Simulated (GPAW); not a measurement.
# X-ray absorption near the L₃ edge of Pd

Palladium (Pd) (space group Fm3̄m, No. 225), a = 3.893 Å. The nearest neighbours of the Pd atom in question are 12 Pd at 2.75 Å. The Pd L₃ edge was computed with LDA in GPAW, from dipole transitions into the empty bands. One of the 16 atoms of the repeated cell carries a core hole, and the excited electron sits in the lowest empty state. The lines are broadened by a Gaussian of 2.25 eV full width that widens to 3.5 eV at 25 eV.

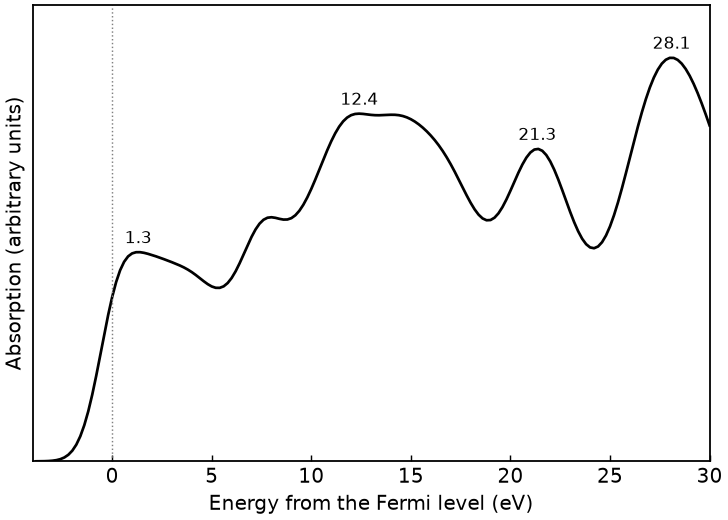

From a 2p level the dipole rule allows empty d and s states of the Pd atom; the d states dominate as a rule. The curve peaks 28.1 eV above the Fermi level; further maxima stand at 1.3 eV, 12.4 eV and 21.3 eV. Half of the greatest height is reached at 0.7 eV. The L₂ edge, which follows at higher energy, isn't included. With holes 6.7 Å apart the shape may not be converged with the size of the cell.

What the underlying runs cost (GPAW, LDA, Pd, cutoff 430 eV), all on 4 MPI ranks of Arm Neoverse N1, shared host:

| run | atoms | k-mesh | spectrum's k-mesh | empty bands | core hole | wall time |
| --- | --- | --- | --- | --- | --- | --- |
| SCF | 1 | 11×11×11 | – | – | – | 10 s |
| core-level spectrum | 16 | 5×5×5 | 5×5×5 | 223 | XCH | 11 min |
